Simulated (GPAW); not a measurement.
# MgS: electron bands

Niningerite (MgS), cubic, space group Fm3̄m (No. 225); a = 5.203 Å. These bands were calculated in GPAW with the LDA functional (a plane-wave cutoff of 450 eV). Dots are the computed points. Zero is the top of the valence band.

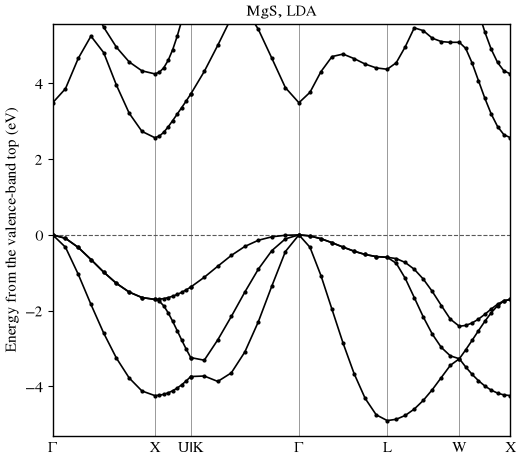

On the lines shown, the highest filled state is at Γ, the lowest empty one at X. That makes an indirect gap of 2.57 eV. Vertical transitions start at 3.49 eV, at Γ. The uppermost set of filled bands, three in number, spans 4.9 eV on these lines. LDA as a rule gives too small a gap, so the measured one is probably larger.

Wall times in the study that this comes from, which may hold more runs than are used here (GPAW, LDA, MgS, 2 atoms, cutoff 450 eV), all on 4 MPI ranks of Arm Neoverse V2, shared host:

| run | k-mesh | wall time |
| --- | --- | --- |
| SCF | 8×8×8 | 3.5 s |
| bands | – | 4 s |

Each time is that of one step. Some steps read the files of earlier runs, which need not all be listed here.
